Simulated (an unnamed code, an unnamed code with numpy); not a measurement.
# TlBr: band edges, effective masses and transport, part 2 of 2

Wanted: the gap, valleys, effective masses and constant-relaxation-time transport of TlBr.

unnamed code; DFT PBE, scalar-relativistic, plane waves, PseudoDojo norm-conserving pseudopotentials.

So far, gap on the ground-state mesh (eV): step 2 (a first look on a coarse mesh) 1.86; step 3 (k-mesh 8×8×8, smearing width 0.02 eV) 1.86.

**7. Effective masses**

The curvature is taken from levels at small steps around each extremum, in 13 directions and at two step lengths.

input.yaml reads:

```yaml
crystal:
  lattice:
    - [3.98, 0.0, 0.0]
    - [0.0, 3.98, 0.0]
    - [0.0, 0.0, 3.98]
  atoms:
    - { symbol: Tl, position: [0.0, 0.0, 0.0] }
    - { symbol: Br, position: [0.5, 0.5, 0.5] }
kpoints:
  mp_grid: { grid: [8, 8, 8] }
hamiltonian:
  xc: pbe
  pseudopotentials: { kind: nc, accuracy: standard }
scf:
  occupations: { method: gaussian, width: 0.01 }
  n_extra_bands: 8
output:
  eigenvalues: true
  eigenstates:
    kpoints:
      - [0.0, 0.0, -0.5]
      - [0.005067493, 0.0, -0.5]
      - [0.0, 0.005067493, -0.5]
      - [0.0, 0.0, -0.494932507]
      - [0.003583259, 0.003583259, -0.5]
      - [0.003583259, -0.003583259, -0.5]
      - [0.003583259, 0.0, -0.496416741]
      - [0.003583259, 0.0, -0.503583259]
      [... 204 more points cut here ...]
checkpoint:
  read: start.run
  write: ck
  compress: false
  write_wavefunctions: false
  write_every: 100000
```

The run is started by

```sh
dft run input.yaml --threads 4 --pin off --max-ram 9216MiB --backend cpu --events-out ev --progress --plain --runs-dir out
```

Numbers of over 12 decimals in the logs are rounded to 6 here.

Output:

```text
[...]
Crystal: 2 atoms, lattice volume = 63.045 Å³
Basis set: ecut = 820 eV, 3407 PW (Γ)
Bands: 18, of which v1, the nominal top of the filled ones, is band 10 counted from 1 (9 counted from 0)
Symmetry: 48 space group operations
[...]
k-points: 35 of 512
[...]
SCF iter   2: F=-2077.975238 eV  HF=-2077.975238 eV  |F-HF|=1.09e-9  |Δ(HF+E_count)|=   6.33e-9  Δρ=1.48e-6  dr2=1.09e-9  ethr=2.71e-11  ⟨swp⟩=5.7  Hψ=2519  notcnv=0
SCF 1 converged in 2 iterations: F = -2077.975238 eV  dr2 = 1.09e-9
[...]
SCF converged after 2 iterations
Free energy (F): -2077.975238 eV
[...]
Internal energy: -2077.975238 eV  (E = F + TS)
E sigma→0 (E₀):  -2077.975238 eV
Fermi energy:    6.257615 eV
[...]
--- Band table (eV; the first three rows and the last of 35) ---
  k-point 0: bands = [... 6 lower, 0.6768, 4.0265, 4.0265, 4.0265, 12.3468, 12.3468, 12.5514, 12.5514, ... 4 higher]
  k-point 1: bands = [... 6 lower, 0.5424, 4.0930, 4.0930, 4.1118, 11.0909, 12.3338, 12.3338, 12.4441, ... 4 higher]
  k-point 2: bands = [... 6 lower, 0.2242, 4.2620, 4.2620, 4.4078, 9.4092, 11.8138, 11.8138, 12.7230, ... 4 higher]
  k-point 34: bands = [... 6 lower, 2.5697, 3.4102, 3.4102, 3.4102, 7.4746, 7.4746, 7.4746, 18.1396, ... 4 higher]
```

Elapsed: 18 s, on 4 threads of Intel Xeon at 2.50GHz (Skylake/Cascade Lake), shared host; peak memory 0.57 GiB.

Numbers from this step:

```yaml
gap: 1.864 eV
least_direct_gap_at_the_extrema: 1.864 eV
```

Principal masses from central differences at 0.008 and 0.03 1/Å; none where several bands meet, where no mass tensor could be fitted or where the gap at the point is too small for a parabola. Band extrema:

| band | point | k1 | k2 | k3 | valleys in the zone | degeneracy | E - E_VBM (eV) | direct gap there (eV) | m1 (m_e) | m2 (m_e) | m3 (m_e) | DOS mass of one valley (m_e) | conductivity mass (m_e) | non-parabolicity (1/eV) |
| --- | --- | --- | --- | --- | --- | --- | --- | --- | --- | --- | --- | --- | --- | --- |
| conduction | X | 0 | 0 | -0.5 | 3 | 1 | 1.864 | 1.864 | 0.162 | 0.226 | 0.226 | 0.202 | 0.199 | - |
| conduction | R | -0.5 | -0.5 | -0.5 | 1 | 3 | 2.149 | 4.064 | - | - | - | - | - | - |
| valence | X | 0 | 0 | -0.5 | 3 | 1 | 0 | 1.864 | 0.258 | 0.474 | 0.474 | 0.387 | 0.371 | - |
| valence | Γ-R 0.37 | 0.184 | 0.184 | 0.1844 | 8 | 1 | -0.2366 | 4.96 | 0.321 | 2.91 | 2.93 | 1.4 | 0.788 | - |

Cartesian directions of the cell. Directional masses, by row:

| band | point | branch from the edge | offset from the edge (eV) | m along 100 (m_e) | m along 010 (m_e) | m along 001 (m_e) | m along 110 (m_e) | m along 101 (m_e) | m along 011 (m_e) | m along 111 (m_e) |
| --- | --- | --- | --- | --- | --- | --- | --- | --- | --- | --- |
| conduction | X | 1 | 0 | 0.226 | 0.226 | 0.162 | 0.226 | 0.188 | 0.188 | 0.199 |
| conduction | R | 1 | 0 | 0.367 | 0.367 | 0.367 | 0.834 | 0.834 | 0.834 | 0.586 |
| conduction | R | 2 | 0 | 0.367 | 0.367 | 0.367 | 0.367 | 0.367 | 0.367 | 0.586 |
| conduction | R | 3 | 0 | 0.251 | 0.251 | 0.251 | 0.182 | 0.182 | 0.182 | 0.166 |
| valence | X | 1 | 0 | 0.474 | 0.474 | 0.258 | 0.474 | 0.334 | 0.334 | 0.371 |
| valence | Γ-R 0.37 | 1 | 0 | 0.789 | 0.789 | 0.789 | 0.456 | 0.456 | 0.456 | 0.32 |

The band alignment (eV, zero at the valence-band maximum):

```csv
,energy (eV)
conduction X,1.86
conduction R,2.15
conduction R,2.15
conduction R,2.15
valence X,0.00
valence Γ-R 0.37,-0.24
```

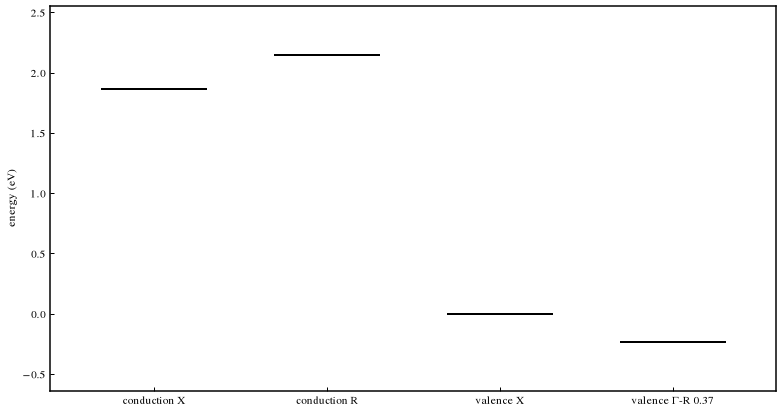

Band alignment.

The refined gap is 1.864 eV, within a few meV of the value on the ground-state mesh. Spin–orbit coupling is left out, and with these heavy atoms it can move the edges and change the masses.

**8. Transport from the interpolated bands**

Boltzmann transport with one relaxation time: doping only moves the chemical potential, and τ drops out of the Seebeck and Hall coefficients.

This step: DFT PBE, scalar-relativistic, plane waves, PseudoDojo norm-conserving pseudopotentials (unnamed code with numpy post-processing).

This step gave:

```yaml
hole_density_of_states_mass_at_300_k: 0.915 m_e, all valleys
electron_density_of_states_mass_at_300_k: 0.428 m_e, all valleys; rough where light
gap_used: 1.864 eV
```

Rigid bands, constant relaxation time; rows that the mesh does not resolve are left out; x, y and z agree. Transport, by row, the first 40 of 47 rows:

```csv
T (K),"doping (cm^-3, + holes)",mu - E_VBM (eV),S x (uV/K),sigma/tau x (1/(Ω m s)),kappa_e/tau x (W/(m K s)),S² sigma/tau x (W/(m K² s)),"R_H, B along z (cm³/C)",Lorenz number (1e-8 V²/K²),conductivity mass (m_e),minority/majority carriers,mean S with tau ~ 1/DOS (uV/K)
300,-1.00e21,2.362,-31.1,8.33e19,5.90e14,8.07e10,-0.00635,2.36,0.338,4.50e-42,-13.5
300,-3.00e20,2.178,-43.4,3.13e19,2.35e14,5.89e10,-0.0208,2.51,0.27,1.90e-38,11
300,-1.00e20,2.033,-62.4,1.20e19,8.34e13,4.66e10,-0.0617,2.32,0.235,1.60e-35,-33.2
300,-1.00e19,1.885,-195.1,1.32e18,7.72e12,5.04e10,-0.615,1.94,0.213,4.70e-32,-154.3
300,-3.00e18,1.845,-291.1,4.02e17,2.26e12,3.41e10,-2.05,1.87,0.21,7.30e-31,-247.5
300,-1.00e18,1.815,-383.5,1.34e17,7.46e11,1.98e10,-6.14,1.85,0.209,7.20e-30,-338.7
300,-1.00e17,1.754,-580.8,1.35e16,7.43e10,4.55e9,-61.4,1.84,0.209,7.60e-28,-535.4
300,1.00e17,0.1393,677.3,6.27e15,3.56e10,2.88e9,59.5,1.89,0.449,7.60e-28,616.3
300,1.00e18,0.0795,479.2,6.26e16,3.57e11,1.44e10,5.95,1.9,0.45,7.50e-30,418.5
300,3.00e18,0.0503,385.4,1.88e17,1.07e12,2.79e10,1.98,1.91,0.451,8.10e-31,325
300,1.00e19,0.0164,284.7,6.20e17,3.61e12,5.03e10,0.595,1.94,0.454,6.50e-32,225.3
300,3.00e19,-0.0195,198.1,1.82e18,1.11e13,7.15e10,0.198,2.03,0.464,5.40e-33,141.3
300,1.00e20,-0.0738,119.3,5.66e18,3.91e13,8.06e10,0.0582,2.3,0.498,2.00e-34,65.7
300,3.00e20,-0.148,84.7,1.44e19,1.28e14,1.03e11,0.0173,2.97,0.587,3.80e-36,12.2
300,1.00e21,-0.2311,108.7,3.73e19,3.35e14,4.40e11,0.0028,3,0.756,4.50e-38,-37.9
600,-1.00e21,2.354,-60.2,8.19e19,1.16e15,2.97e11,-0.00642,2.35,0.344,1.40e-21,-20.7
600,-3.00e20,2.156,-87.5,3.02e19,4.55e14,2.31e11,-0.0211,2.51,0.28,2.20e-19,-10.5
600,-1.00e20,2.014,-123.7,1.15e19,1.61e14,1.76e11,-0.0623,2.34,0.245,1.00e-17,-65.2
600,-3.00e19,1.905,-199.5,3.66e18,4.63e13,1.46e11,-0.207,2.1,0.231,2.80e-16,-144.5
600,-1.00e19,1.833,-285.2,1.25e18,1.50e13,1.01e11,-0.62,2.01,0.226,3.40e-15,-229.9
600,-3.00e18,1.765,-385.7,3.77e17,4.47e12,5.60e10,-2.06,1.98,0.224,4.20e-14,-330.1
600,-1.00e18,1.707,-479.4,1.26e17,1.48e12,2.89e10,-6.19,1.97,0.224,3.90e-13,-423.7
600,-1.00e17,1.587,-677.4,1.26e16,1.48e11,5.78e9,-61.9,1.96,0.224,3.90e-11,-621.6
600,1.00e17,0.3482,829,4.98e15,8.86e10,3.42e9,54.8,2.96,0.566,3.90e-11,717.7
600,1.00e18,0.229,630.9,4.98e16,8.86e11,1.98e10,5.48,2.97,0.566,3.90e-13,519.5
600,3.00e18,0.1719,536.8,1.49e17,2.66e12,4.30e10,1.82,2.97,0.567,4.30e-14,425.2
600,1.00e19,0.1086,435,4.94e17,8.85e12,9.36e10,0.545,2.98,0.57,3.80e-15,322.7
600,3.00e19,0.0488,345.9,1.46e18,2.64e13,1.75e11,0.179,3.01,0.579,4.00e-16,231.5
600,1.00e20,-0.0227,260.2,4.64e18,8.57e13,3.14e11,0.0511,3.08,0.607,3.00e-17,138.6
600,3.00e20,-0.0978,205.5,1.26e19,2.30e14,5.31e11,0.0145,3.04,0.672,2.40e-18,67.5
600,1.00e21,-0.1903,168,3.59e19,5.19e14,1.01e12,0.00251,2.41,0.786,1.20e-19,20.5
900,-1.00e21,2.339,-86.7,8.05e19,1.67e15,6.05e11,-0.00646,2.3,0.35,2.00e-14,-27.3
900,-3.00e20,2.126,-128.8,2.89e19,6.34e14,4.79e11,-0.0214,2.44,0.293,1.00e-12,-37.9
900,-1.00e20,1.978,-181.3,1.08e19,2.31e14,3.54e11,-0.0634,2.38,0.262,2.10e-11,-99.8
900,-3.00e19,1.852,-264.9,3.40e18,6.95e13,2.39e11,-0.21,2.27,0.248,3.50e-10,-189
900,-1.00e19,1.756,-353.3,1.15e18,2.31e13,1.44e11,-0.63,2.22,0.244,3.60e-9,-278.8
900,-3.00e18,1.659,-454.7,3.48e17,6.90e12,7.20e10,-2.1,2.2,0.243,4.20e-8,-380.7
900,-1.00e18,1.573,-548.8,1.16e17,2.30e12,3.50e10,-6.3,2.2,0.242,3.80e-7,-474.9
900,-1.00e17,1.394,-746.9,1.16e16,2.31e11,6.49e9,-62.9,2.2,0.242,3.80e-5,-673.1
900,1.00e17,0.6052,946.8,3.96e15,9.09e10,3.55e9,40.8,2.55,0.711,3.80e-5,801.4
```

Mean of the diagonal. Seebeck coefficient against p-type doping:

```
p-type doping (cm^-3)  300 K (μV/K)  600 K (μV/K)  900 K (μV/K)
               1.0e17           677           829           947
               1.0e18           479           631           749
               3.0e18           385           537           654
               1.0e19           285           435           551
               3.0e19           198           346           459
               1.0e20           119           260           362
               3.0e20          84.7           206           282
               1.0e21           109           168           207
```

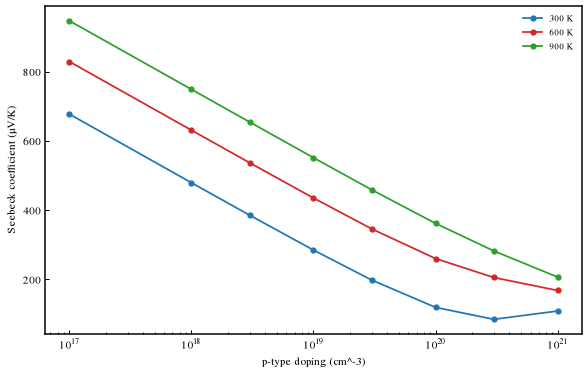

Seebeck coefficient, plotted against p-type doping.

The density of states has structure finer than the step of the table below, so its rows give means over 0.2 eV, whole bins alone (the curve runs from -1.5 to 3.36 eV). Peaks (eV: height): -1.48: 3.02, -1.28: 3.50, -0.88: 4.25, -0.30: 3.13.

Table of density of states by energy, zero at the valence-band maximum; means over each step:

| energy (eV) | density of states (states/eV/cell) |
| --- | --- |
| -1.4 | 2.69 |
| -1.2 | 3.27 |
| -1.0 | 3.68 |
| -0.8 | 3.24 |
| -0.6 | 1.20 |
| -0.4 | 2.01 |
| -0.2 | 0.854 |
| 0.0 | 0.0425 |
| 0.2 | 0 |
| 0.4 | 0 |
| 0.6 | 0 |
| 0.8 | 0 |
| 1.0 | 0 |
| 1.2 | 0 |
| 1.4 | 0 |
| 1.6 | 0 |
| 1.8 | 0.00260 |
| 2.0 | 0.0508 |
| 2.2 | 0.166 |
| 2.4 | 0.349 |
| 2.6 | 0.505 |
| 2.8 | 0.660 |
| 3.0 | 0.829 |
| 3.2 | 1.05 |

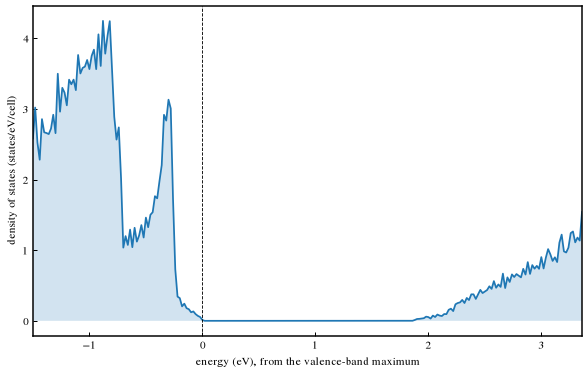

Density of states against energy.

Settings: bands on 12×12×12 points, 599 star functions (5 a point), sums on 77×77×77; no shift of the gap.

The thermal density-of-states mass of electrons, 0.43 mₑ, agrees with 0.42 mₑ from the curvature and the valley count.

**9. Summary of results**

```json
{
 "gap": "1.864 eV, direct",
 "valence-band maximum": "X",
 "conduction-band minimum": "X",
 "electron masses (mₑ)": "0.162, 0.226, 0.226",
 "electron valleys": "3",
 "hole masses (mₑ)": "0.258, 0.474, 0.474",
 "hole valleys": "3",
 "Seebeck coefficient at 300 K, n-type 1e19 cm⁻³ (x, y, z)": "-195, -195, -195 µV/K",
 "Seebeck coefficient at 300 K, p-type 1e19 cm⁻³ (x, y, z)": "285, 285, 285 µV/K"
}
```

In words: TlBr has a direct gap of 1.86 eV at this level, from X to X, with conductivity masses of 0.20 mₑ (from the curvature) for electrons and 0.37 mₑ for holes. At 1e20 cm⁻³ and 300 K the power factor over τ is larger for holes, by a factor of 1.7; equal relaxation times are assumed, which favours heavy bands. Between 1e17 and 1e18 cm⁻³ the Seebeck coefficient of holes falls by 198 µV/K, the (k/e) ln 10 = 198 µV/K a decade of a non-degenerate gas. Semilocal functionals usually give gaps that are too small, and light masses that are too light along with them. Spin–orbit coupling is left out, which can shift and split bands of the heavier elements. The cell is held at the given size, where this functional leaves a pressure of 1.2 GPa; gaps, masses and elastic constants belong to that cell.

[Launcher and loader lines and one remark on files are left out of these logs.]

[Logs are printed without paths, hosts, clocks, repeated set-up lines and the standing remarks that a program may print on its own settings, such as how far it seeks lower states.]

[Hosts, paths, dates, database ids (printed as entryN), source tags and the programs' standing remarks are cut or masked in the printed files.]
